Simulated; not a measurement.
**F3H2NZr: single points with varied inputs**

Aim: run F3H2NZr under a spread of inputs, and see what each costs and gives.

The runs use an electronic-structure code, Gaussian basis; the settings change from run to run.

**1. The molecule**

The structure was relaxed beforehand with PBE0-D4 in a triple-zeta def2 set. Zr takes a core potential in def2 sets; no spin-orbit term is included.

7 atoms, charge 0, spin multiplicity 1.

Atoms are counted from 1 here; the program's logs count them from 0.

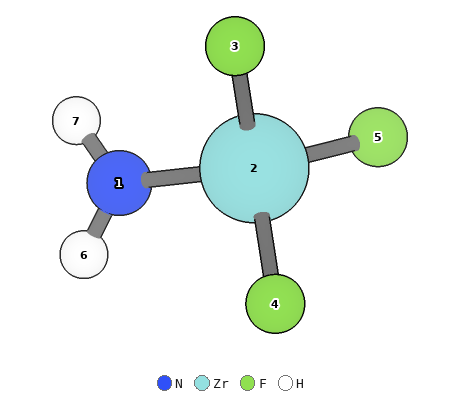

The structure; nitrogen blue, zirconium light teal, fluorine green, hydrogen white; atoms are numbered from 1 in the order of the file.

**2. wB97X-V/STO-3G**

Set apart from the defaults: the search for lower states set to light.

The input, in.yaml:

```yaml
crystal:
  periodic: [false, false, false]
  atoms:
    - {symbol: N, position_ang: [-0.618045, 0.812027, 0.709665]}
    - {symbol: Zr, position_ang: [0.370437, -0.523018, -0.432038]}
    - {symbol: F, position_ang: [1.625439, -1.442104, 0.667208]}
    - {symbol: F, position_ang: [-0.925668, -1.654275, -1.244680]}
    - {symbol: F, position_ang: [1.364745, 0.396720, -1.776684]}
    - {symbol: H, position_ang: [-1.603974, 1.026199, 0.638198]}
    - {symbol: H, position_ang: [-0.212934, 1.384460, 1.438332]}
basis:
  gaussian: {orbitals: STO-3G}
hamiltonian: {xc: {name: wB97X-V}}
scf: {lower_state_search: light}
```

The run is started by

```console
$ dft run in.yaml --threads 4 --pin off --events-out ev --progress --plain --max-ram 10444MiB
```

What it wrote:

```text
Functional definition: wB97X-V
  name "wB97X-V"
  cite "Mardirossian & Head-Gordon, Phys. Chem. Chem. Phys. 16, 9904 (2014) doi:10.1039/C3CP54374A"
  cite "Becke, J. Chem. Phys. 107, 8554 (1997) doi:10.1063/1.475007"
  cite "Vydrov & Van Voorhis, J. Chem. Phys. 133, 244103 (2010) doi:10.1063/1.3521275"
  parameter omega = 0.3/bohr
  parameter cx = 0.167
  parameter cx1 = 0.603
  parameter cx2 = 1.194
  parameter css0 = 0.556
  parameter css1 = -0.257
  parameter cos0 = 1.219
  parameter cos1 = -1.850
  parameter b = 6.0
  parameter c = 0.01
  exchange = spin_sum(e_x_unif_sr(omega)*poly(b97_u_x, 1 - cx, cx1, cx2)) + cx*exact_x_sr(omega) + exact_x_lr(omega)
  correlation = spin_sum(e_c_pw_same_spin*poly(b97_u_same, css0, css1))
      + integral(e_c_pw_opposite_spin*poly(b97_u_opposite, cos0, cos1)) + vv10(b, c)
643 factors; integrals over basis functions are off by at most 6.8e-5 eV
155 factors; integrals over basis functions are off by at most 6.3e-7 eV
mean field evaluation 1: about -104905.2418 eV, gradient 3.0e1 eV
mean field evaluation 2: about -104905.5176 eV, gradient 3.5e1 eV
mean field evaluation 4: about -104908.7979 eV, gradient 1.3e0 eV
mean field evaluation 8: about -104908.7276 eV, gradient 1.7e-2 eV
mean field -104908.72761800 eV, -3855.3246302719 hartree, gradient 2.0e-5 eV, S^2 0.000000; 0 other end points of the search recorded, 0 dependent functions left out
reference -104908.72761696 eV, -3855.3246302336 hartree; 38, 38 occupied and 11, 11 virtual orbitals, 643 factors
Total energy: -104908.72761696 eV, -3855.3246302336 hartree
```

It took 2.8 s on 4 threads of Arm Neoverse V1, shared host.

**3. SPW92/def2-TZVPD**

Set apart from the defaults: charge +1, multiplicity 2, a point charge of 1.00 e beside it.

Edit in.yaml of step 2 so:

```diff
@@ -11,4 +11,6 @@
 basis:
-  gaussian: {orbitals: STO-3G}
-hamiltonian: {xc: {name: wB97X-V}}
-scf: {lower_state_search: light}
+  gaussian: {orbitals: def2-TZVPD, point_charges: [{charge: 1.00, position_ang: [5.741, -0.162, -0.333]}]}
+total_charge: 1
+magnetization: {spin_polarized: true, initial_magnetization: 1}
+hamiltonian: {xc: {name: SPW92}}
+output: {forces: true}
```

Same command.

What it wrote, shortened:

```text
Functional definition: SPW92
  name "SPW92"
  cite "Dirac, Proc. Camb. Phil. Soc. 26, 376 (1930) doi:10.1017/S0305004100016108"
  cite "Slater, Phys. Rev. 81, 385 (1951) doi:10.1103/PhysRev.81.385"
  cite "Perdew & Wang, Phys. Rev. B 45, 13244 (1992) doi:10.1103/PhysRevB.45.13244"
[...]
1193 factors; their error is unknown
[...]
mean field -10886.43465983 eV, -400.0690946582 hartree, gradient 1.5e-5 eV, S^2 0.752451; 6 other end points of the search recorded, 0 dependent functions left out
[...]
reference -10886.43472571 eV, -400.0690970794 hartree; 24, 23 occupied and 191, 192 virtual orbitals, 1193 factors
Total energy: -10886.43472571 eV, -400.0690970794 hartree
Atom 0 at    -0.618045     0.812027     0.709665 Å, force    -0.795894     1.250167     1.026784 eV/Å
Atom 1 at     0.370437    -0.523018    -0.432038 Å, force     1.491834    -3.529546    -3.121555 eV/Å
Atom 2 at     1.625439    -1.442104     0.667208 Å, force    -0.550514     0.578614    -0.444253 eV/Å
Atom 3 at    -0.925668    -1.654275    -1.244680 Å, force     0.963912     0.912013     0.753122 eV/Å
Atom 4 at     1.364745     0.396720    -1.776684 Å, force    -0.458540    -0.301069     0.854913 eV/Å
Atom 5 at    -1.603974     1.026199     0.638198 Å, force    -1.353728     0.344593    -0.038566 eV/Å
Atom 6 at    -0.212934     1.384460     1.438332 Å, force     0.381830     0.781436     1.002369 eV/Å
Dipole moment:    -1.018420     1.063859     0.923833 e Å
```

Run time: 4.8 s. Hardware: 4 threads of Arm Neoverse V1, shared host.

Largest force 4.942 eV/Å, ⟨S²⟩ 0.752.

**4. HSE06/ANO-RCC-VTZP**

This run has charge +1, multiplicity 2, atoms shaken by 0.03 Å, high accuracy.

The input, in.yaml:

```yaml
crystal:
  periodic: [false, false, false]
  atoms:
    - {symbol: N, position_ang: [-0.597267, 0.804362, 0.727151]}
    - {symbol: Zr, position_ang: [0.350502, -0.496013, -0.439475]}
    - {symbol: F, position_ang: [1.567473, -1.448640, 0.691350]}
    - {symbol: F, position_ang: [-0.959471, -1.631389, -1.247485]}
    - {symbol: F, position_ang: [1.306931, 0.360020, -1.789014]}
    - {symbol: H, position_ang: [-1.581568, 0.998243, 0.656805]}
    - {symbol: H, position_ang: [-0.224595, 1.385852, 1.376193]}
basis:
  gaussian: {orbitals: ANO-RCC-VTZP}
total_charge: 1
magnetization: {spin_polarized: true, initial_magnetization: 1}
hamiltonian: {xc: {name: HSE06}}
accuracy: high
```

Same command.

What it wrote, shortened:

```text
Functional definition: HSE06
  name "HSE06"
  cite "Heyd, Scuseria & Ernzerhof, J. Chem. Phys. 118, 8207 (2003) doi:10.1063/1.1564060"
  cite "Krukau, Vydrov, Izmaylov & Scuseria, J. Chem. Phys. 125, 224106 (2006) doi:10.1063/1.2404663"
  cite "Heyd & Scuseria, J. Chem. Phys. 120, 7274 (2004) doi:10.1063/1.1668634"
  cite "Ernzerhof & Perdew, J. Chem. Phys. 109, 3313 (1998) doi:10.1063/1.476928"
  cite "Perdew, Burke & Ernzerhof, Phys. Rev. Lett. 77, 3865 (1996) doi:10.1103/PhysRevLett.77.3865"
  parent pbe
[...]
  # The whole range is PBE's own exchange, as in plane waves. The composition of these papers is wPBEh.
[...]
4106 factors; integrals over basis functions are off by at most 4.2e-9 eV
132 factors; integrals over basis functions are off by at most 1.2e-9 eV
[...]
mean field -107581.26135890 eV, -3953.5384337414 hartree, gradient 5.4e-8 eV, S^2 0.754049; 0 other end points of the search recorded, 0 dependent functions left out
reference -107581.26136805 eV, -3953.5384340779 hartree; 38, 37 occupied and 178, 179 virtual orbitals, 4106 factors
Total energy: -107581.26136805 eV, -3953.5384340779 hartree
Relativity: scalar
```

Run time: 2.1 min. Hardware: 4 threads of Arm Neoverse V1, shared host; peak memory 2.1 GiB.

⟨S²⟩ 0.754.

**5. r2SCANh/def2-TZVPP**

This run has unrestricted orbitals, atoms shaken by 0.03 Å, D4 dispersion, the search for lower states set to off.

The input, in.yaml:

```yaml
crystal:
  periodic: [false, false, false]
  atoms:
    - {symbol: N, position_ang: [-0.658808, 0.823012, 0.734662]}
    - {symbol: Zr, position_ang: [0.346481, -0.484130, -0.462388]}
    - {symbol: F, position_ang: [1.629407, -1.392872, 0.649915]}
    - {symbol: F, position_ang: [-0.892024, -1.718366, -1.228269]}
    - {symbol: F, position_ang: [1.350400, 0.393530, -1.766305]}
    - {symbol: H, position_ang: [-1.595750, 1.006828, 0.608875]}
    - {symbol: H, position_ang: [-0.209051, 1.340290, 1.418857]}
basis:
  gaussian: {orbitals: def2-TZVPP}
magnetization: {spin_polarized: true, initial_magnetization: 0}
hamiltonian: {xc: {name: r2SCANh}, dispersion: d4}
scf: {lower_state_search: off}
output: {forces: true}
```

The command is unchanged.

What it wrote, shortened:

```text
Functional definition: r2SCANh
  name "r2SCANh"
  cite "Bursch, Neugebauer, Ehlert & Grimme, J. Chem. Phys. 156, 134105 (2022) doi:10.1063/5.0086040"
  cite "Furness, Kaplan, Ning, Perdew & Sun, J. Phys. Chem. Lett. 11, 8208 (2020) doi:10.1021/acs.jpclett.0c02405"
  cite "Furness, Kaplan, Ning, Perdew & Sun, J. Phys. Chem. Lett. 11, 9248 (2020) doi:10.1021/acs.jpclett.0c03077"
  parent r2scan
[...]
1053 factors; their error is unknown
[...]
mean field -10961.89149416 eV, -402.8420821735 hartree, gradient 3.1e-6 eV, S^2 0.000000; 0 other end points of the search recorded, 0 dependent functions left out
[...]
reference -10961.89152442 eV, -402.8420832855 hartree; 24, 24 occupied and 184, 184 virtual orbitals, 1053 factors
Total energy: -10961.92330086 eV, -402.8432510481 hartree
Atom 0 at    -0.658808     0.823012     0.734662 Å, force     1.785163    -2.075702    -1.790122 eV/Å
Atom 1 at     0.346481    -0.484130    -0.462388 Å, force    -0.265951    -1.056382     1.395847 eV/Å
Atom 2 at     1.629407    -1.392872     0.649915 Å, force    -0.360020     0.308921    -0.319539 eV/Å
Atom 3 at    -0.892024    -1.718366    -1.228269 Å, force     0.028721     0.193446    -0.029319 eV/Å
Atom 4 at     1.350400     0.393530    -1.766305 Å, force     0.539893     0.608991    -0.843656 eV/Å
Atom 5 at    -1.595750     1.006828     0.608875 Å, force    -2.240001     0.748891     0.088731 eV/Å
Atom 6 at    -0.209051     1.340290     1.418857 Å, force     0.512195     1.271835     1.498058 eV/Å
Dipole moment:    -0.287774     0.371181     0.186290 e Å
Checks for a lower state left out: stability, starts, cluster_reference, orbital_swaps, neighbouring_geometries, increment
```

It took 7 s on 4 threads of Arm Neoverse V1, shared host; peak memory 0.51 GiB.

Largest force 3.271 eV/Å, dipole 2.43 D, ⟨S²⟩ 0.000.

**6. CCSD/def2-TZVP**

This run has atoms shaken by 0.08 Å, 1 DIIS vectors.

The input, in.yaml:

```yaml
crystal:
  periodic: [false, false, false]
  atoms:
    - {symbol: N, position_ang: [-0.698646, 0.773915, 0.711252]}
    - {symbol: Zr, position_ang: [0.370973, -0.442725, -0.415075]}
    - {symbol: F, position_ang: [1.696861, -1.483211, 0.660926]}
    - {symbol: F, position_ang: [-1.033930, -1.517951, -1.312594]}
    - {symbol: F, position_ang: [1.364195, 0.400819, -1.777674]}
    - {symbol: H, position_ang: [-1.571759, 1.081656, 0.561427]}
    - {symbol: H, position_ang: [-0.198549, 1.361274, 1.414317]}
basis:
  gaussian: {orbitals: def2-TZVP}
hamiltonian: {xc: {name: HF}}
correlation: {method: ccsd, diis_vectors: 1}
```

Launched as before.

What it wrote, shortened:

```text
Functional definition: HF
  name "HF"
  cite "Fock, Z. Phys. 61, 126 (1930) doi:10.1007/BF01340294"
  parent pbe
[...]
1285 factors; integrals over basis functions are off by at most 9.3e-4 eV
[...]
mean field -10909.15165610 eV, -400.9039288730 hartree, gradient 8.2e-6 eV, S^2 0.000000; 0 other end points of the search recorded, 0 dependent functions left out
4 core orbitals not correlated: weight in the atoms' cores, before any rotation towards them, 1.000 or more for the frozen orbitals, at most 0.000 for the correlated occupied ones
reference -10909.15165610 eV, -400.9039288730 hartree; 20, 20 occupied and 152, 152 virtual orbitals, 1285 factors
second order -34.75322188 eV of doubles, -0.00000000 eV of singles
cycle   1  -33.64141572 eV  change     1.1e0 eV  update   1.7e-1
[...]
cycle  12  -34.61177683 eV  change   -1.5e-5 eV  update   3.4e-5
Total energy: -10943.76343292 eV, -402.1758882107 hartree
```

Wall time 36 s (4 threads of Arm Neoverse V1, shared host); peak memory 1.9 GiB.

T1 0.016.

**7. PBE/def2-SVPD**

Set apart from the defaults: D3(BJ) with three-body dispersion, the search for lower states set to off.

The input, in.yaml:

```yaml
crystal:
  periodic: [false, false, false]
  atoms:
    - {symbol: N, position_ang: [-0.618045, 0.812027, 0.709665]}
    - {symbol: Zr, position_ang: [0.370437, -0.523018, -0.432038]}
    - {symbol: F, position_ang: [1.625439, -1.442104, 0.667208]}
    - {symbol: F, position_ang: [-0.925668, -1.654275, -1.244680]}
    - {symbol: F, position_ang: [1.364745, 0.396720, -1.776684]}
    - {symbol: H, position_ang: [-1.603974, 1.026199, 0.638198]}
    - {symbol: H, position_ang: [-0.212934, 1.384460, 1.438332]}
basis:
  gaussian: {orbitals: def2-SVPD}
hamiltonian: {xc: {name: PBE}, dispersion: d3bjatm}
scf: {lower_state_search: off}
output: {forces: true}
```

The command is unchanged.

What it wrote, shortened:

```text
Functional definition: PBE
  name "PBE"
  cite "Perdew, Burke & Ernzerhof, Phys. Rev. Lett. 77, 3865 (1996) doi:10.1103/PhysRevLett.77.3865"
  parent pbe
[...]
1136 factors; their error is unknown
[...]
mean field -10946.07774136 eV, -402.2609374770 hartree, gradient 2.6e-6 eV, S^2 0.000000; 0 other end points of the search recorded, 0 dependent functions left out
[...]
reference -10946.07779996 eV, -402.2609396305 hartree; 24, 24 occupied and 115, 115 virtual orbitals, 1136 factors
Total energy: -10946.18634068 eV, -402.2649284285 hartree
Atom 0 at    -0.618045     0.812027     0.709665 Å, force     0.125937    -0.155329    -0.123059 eV/Å
Atom 1 at     0.370437    -0.523018    -0.432038 Å, force    -0.131266     0.082620     0.124139 eV/Å
Atom 2 at     1.625439    -1.442104     0.667208 Å, force     0.453720    -0.318690     0.404985 eV/Å
Atom 3 at    -0.925668    -1.654275    -1.244680 Å, force    -0.475477    -0.398847    -0.291171 eV/Å
Atom 4 at     1.364745     0.396720    -1.776684 Å, force     0.358271     0.346532    -0.480232 eV/Å
Atom 5 at    -1.603974     1.026199     0.638198 Å, force    -0.570193     0.118734    -0.048387 eV/Å
Atom 6 at    -0.212934     1.384460     1.438332 Å, force     0.239008     0.324980     0.413725 eV/Å
Dipole moment:    -0.292025     0.305630     0.310267 e Å
Checks for a lower state left out: stability, starts, cluster_reference, orbital_swaps, neighbouring_geometries, increment
```

It took 1.1 s on 4 threads of Arm Neoverse V1, shared host.

Largest force 0.692 eV/Å, dipole 2.52 D.

**8. SPW92/def2-TZVPD**

Set apart from the defaults: a point charge of -1.00 e beside it, the search for lower states set to light.

Edit in.yaml of step 7 so:

```diff
@@ -11,5 +11,5 @@
 basis:
-  gaussian: {orbitals: def2-SVPD}
-hamiltonian: {xc: {name: PBE}, dispersion: d3bjatm}
-scf: {lower_state_search: off}
+  gaussian: {orbitals: def2-TZVPD, point_charges: [{charge: -1.00, position_ang: [4.636, -0.300, -0.535]}]}
+hamiltonian: {xc: {name: SPW92}}
+scf: {lower_state_search: light}
 output: {forces: true}
```

Launched as before.

What it wrote, shortened:

```text
Functional definition: SPW92
  name "SPW92"
  cite "Dirac, Proc. Camb. Phil. Soc. 26, 376 (1930) doi:10.1017/S0305004100016108"
  cite "Slater, Phys. Rev. 81, 385 (1951) doi:10.1103/PhysRev.81.385"
  cite "Perdew & Wang, Phys. Rev. B 45, 13244 (1992) doi:10.1103/PhysRevB.45.13244"
[...]
1193 factors; their error is unknown
[...]
mean field -10899.44477817 eV, -400.5472076887 hartree, gradient 7.5e-5 eV, S^2 0.000000; 0 other end points of the search recorded, 0 dependent functions left out
[...]
reference -10899.44484567 eV, -400.5472101694 hartree; 24, 24 occupied and 191, 191 virtual orbitals, 1193 factors
Total energy: -10899.44484567 eV, -400.5472101694 hartree
Atom 0 at    -0.618045     0.812027     0.709665 Å, force    -0.044775    -0.181276    -0.111875 eV/Å
Atom 1 at     0.370437    -0.523018    -0.432038 Å, force     2.009929     0.016254    -0.092250 eV/Å
Atom 2 at     1.625439    -1.442104     0.667208 Å, force    -0.719941     0.115038    -0.151177 eV/Å
Atom 3 at    -0.925668    -1.654275    -1.244680 Å, force    -0.321985    -0.187728    -0.121593 eV/Å
Atom 4 at     1.364745     0.396720    -1.776684 Å, force    -0.624452    -0.134232     0.182812 eV/Å
Atom 5 at    -1.603974     1.026199     0.638198 Å, force    -0.457060     0.099551    -0.049795 eV/Å
Atom 6 at    -0.212934     1.384460     1.438332 Å, force     0.267778     0.253388     0.318339 eV/Å
Dipole moment:     0.043436     0.282606     0.269845 e Å
```

Run time: 1.6 s. Hardware: 4 threads of Arm Neoverse V1, shared host.

Largest force 2.012 eV/Å, dipole 1.89 D.

**9. wB97X-V/def2-TZVP**

Options: a grid of angular degree 23.

Edit in.yaml of step 8 so:

```diff
@@ -11,5 +11,3 @@
 basis:
-  gaussian: {orbitals: def2-TZVPD, point_charges: [{charge: -1.00, position_ang: [4.636, -0.300, -0.535]}]}
-hamiltonian: {xc: {name: SPW92}}
-scf: {lower_state_search: light}
-output: {forces: true}
+  gaussian: {orbitals: def2-TZVP, final_grid: {core_spheres: 8, valence_spheres: 7, degree: 23}}
+hamiltonian: {xc: {name: wB97X-V}}
```

The command is unchanged.

What it wrote, shortened:

```text
Functional definition: wB97X-V
  name "wB97X-V"
  cite "Mardirossian & Head-Gordon, Phys. Chem. Chem. Phys. 16, 9904 (2014) doi:10.1039/C3CP54374A"
  cite "Becke, J. Chem. Phys. 107, 8554 (1997) doi:10.1063/1.475007"
  cite "Vydrov & Van Voorhis, J. Chem. Phys. 133, 244103 (2010) doi:10.1063/1.3521275"
[...]
      + integral(e_c_pw_opposite_spin*poly(b97_u_opposite, cos0, cos1)) + vv10(b, c)
1063 factors; their error is unknown
249 factors; integrals over basis functions are off by at most 1.2e-5 eV
[...]
mean field -10962.11871922 eV, -402.8504325405 hartree, gradient 3.7e-5 eV, S^2 0.000000; 0 other end points of the search recorded, 0 dependent functions left out
reference -10962.11871527 eV, -402.8504323951 hartree; 24, 24 occupied and 152, 152 virtual orbitals, 1063 factors
Total energy: -10962.11871527 eV, -402.8504323951 hartree
```

Run time: 3.8 s. Hardware: 4 threads of Arm Neoverse V1, shared host.

**10. All runs side by side**

```tsv
level	charge	multiplicity	geometry	functions	energy (eV)	time
wB97X-V/STO-3G	0	1	relaxed	49	-104908.728	2.8 s
SPW92/def2-TZVPD	1	2	relaxed, point charge	215	-10886.435	4.8 s
HSE06/ANO-RCC-VTZP	1	2	shaken	216	-107581.261	2.1 min
r2SCANh/def2-TZVPP	0	1	shaken	208	-10961.923	7 s
CCSD/def2-TZVP	0	1	shaken	176	-10943.763	36 s
PBE/def2-SVPD	0	1	relaxed	139	-10946.186	1.1 s
SPW92/def2-TZVPD	0	1	relaxed, point charge	215	-10899.445	1.6 s
wB97X-V/def2-TZVP	0	1	relaxed	176	-10962.119	3.8 s
```

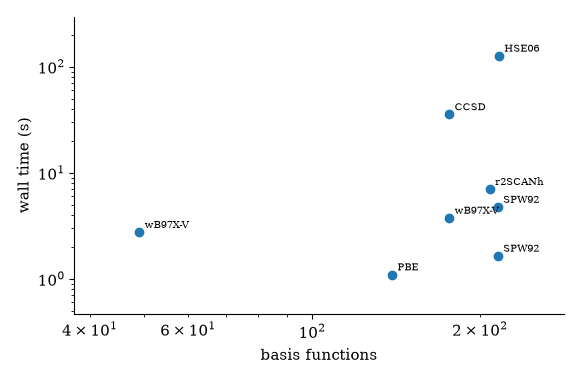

Wall time against the number of basis functions (shared host).

**11. Summary of results**

```
                                         quantity                        value
                                             runs                            8
                                         quickest         PBE/def2-SVPD, 1.1 s
                                          slowest  HSE06/ANO-RCC-VTZP, 2.1 min
spread of total energies, same state and geometry                   93962.5 eV
```

**Reading.** HSE06/ANO-RCC-VTZP took 115 times as long as PBE/def2-SVPD. The jobs differ in tasks and options as well as level. Total energies at one charge and spin differ by 93963 eV between levels, so only differences within one level mean anything. At the PBE0-D4/def2-TZVP geometry and in the same state, runs without warnings or point charges leave forces up to 0.69 eV/Å (PBE/def2-SVPD), against 3.3 eV/Å where the atoms were moved.
